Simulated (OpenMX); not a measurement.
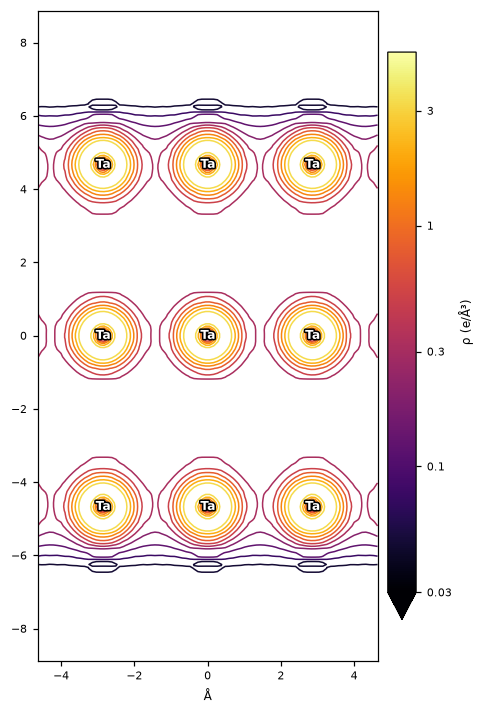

Figure. Ta (slab). Valence electron density on the (100) plane of the calculation cell, a cut from vacuum to vacuum.

Not relaxed (largest force 0.5 eV/Å).

The calculation used Kohn-Sham DFT of a periodic cell, PBE, OpenMX 2013 PBE set in OpenMX 3.8.5.

Core electrons are replaced by pseudopotentials, and the valence fields are smoothed inside the atomic spheres.

Question: Describe what can be read from this map.

Answer: The section cuts through Ta sites. Ta–Ta (2.86 Å): ρ at the midpoint is about 0.29 e/Å³. The density dies away to nearly zero in the vacuum.

Timing: the PBE single point behind this (5 atoms in its input) took 6.4 min on one thread of Arm Neoverse V2. Command: `openmx Ta.dat -nt 1 > Ta.std`. The host was shared, so the time is rough.
